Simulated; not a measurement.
# BN: zone-centre modes as displacements

BN in the hexagonal space group P6₃mc. The arrows show how the atoms move in two of the vibrations at the zone centre; half a period later all arrows turn round. Modes computed with LDA by linear response (a plane-wave cutoff of 1143 eV and 9 × 9 × 6 k-points), at the computed lattice constants.

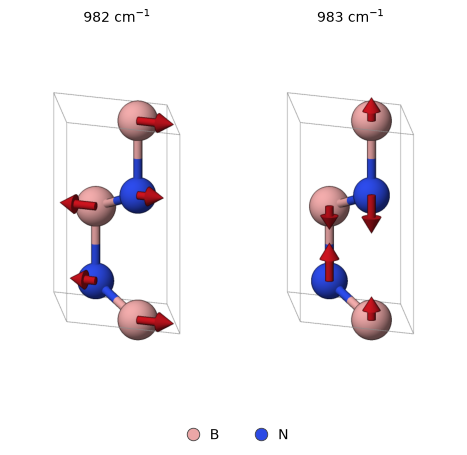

- The mode at 982 cm⁻¹ is twofold, so the motion can also point elsewhere; in it B has 60 % of the kinetic energy. It absorbs no infrared light.
- The mode at 983 cm⁻¹: N has 77 % of the kinetic energy. It absorbs no infrared light.

Cost of the run (DFPT phonons, LDA, BN, 4 atoms, k-mesh 9×9×6, cutoff 1142.9 eV): 8.6 s of wall time on 8 threads of Intel Xeon 6975P-C (Granite Rapids), shared host.
